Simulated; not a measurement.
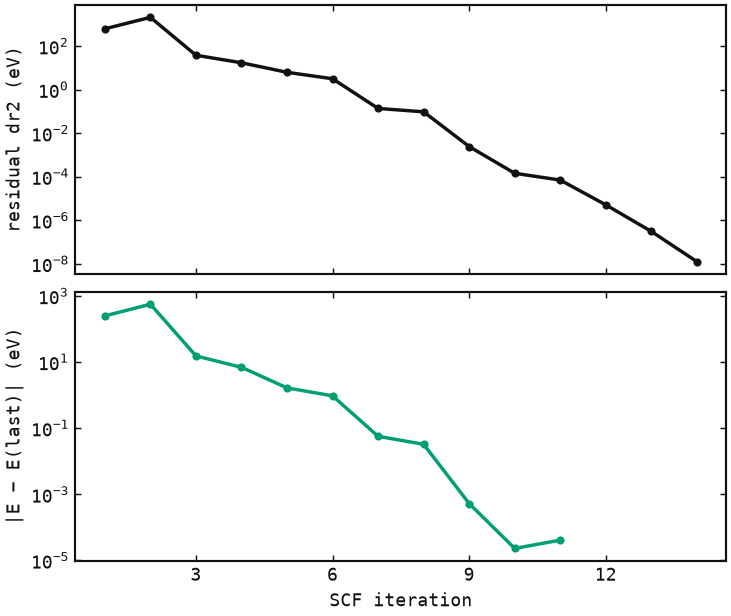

The plot shows the SCF iterations of a calculation: density residual dr2, distance of the Harris–Foulkes energy from its last value. Energy differences below 3 × 10⁻⁶ eV aren't drawn. The starting density is a sum of atomic densities corrected by a trained network.

MoS2 (3 atoms in the cell, total charge +10), run with an electronic-structure code.

```
crystal:
  lattice:
    - [3.149723997, 0.0, 0.03937155]
    - [-1.5748619985, 2.7277409963, -0.019685775]
    - [0.0830942833, 0.0, 6.6475426602]
  atoms:
    - { symbol: Mo, position: [0.0, 0.0, 0.0] }
    - { symbol: S, position: [0.3333333333, 0.6666666667, 0.2356692374] }
    - { symbol: S, position: [0.3333333333, 0.6666666667, 0.7643307626] }
basis:
  ecutwfc: 420
kpoints:
  mp_grid: { grid: [12, 12, 4] }
hamiltonian:
  xc: pbe
  dispersion: d3bj
scf:
  occupations: { method: gaussian, width: 0.05 }
  max_iter: 80
output:
  forces: true
  eigenvalues: true
  stress: true
total_charge: 10
```

Launched with:
```bash
dft run input.yaml --threads 1 --pin off --max-ram 2560MiB --backend cpu --events-out ev --progress --plain --runs-dir out
```

Question: How did this run end?

Answer: Converged, in 14 iterations. The residual comes down, with one marked jump up, by a factor of about 3, at step 2.

Question: What is the residual at the start and at the end?

Answer: It starts near 600 and ends near 10⁻⁸ eV.

Question: Is anything amiss with this input?

Answer: The input holds a fault (a charge that the system can't hold). The SCF closed all the same, which doesn't make the results meaningful for the real system.

The run behind this (3 atoms in its input) took 10 s (wall time) on one thread of AMD EPYC 9R45 (Zen 5), with a peak memory of 0.49 GiB. The host was shared with other jobs. The program was a development build.
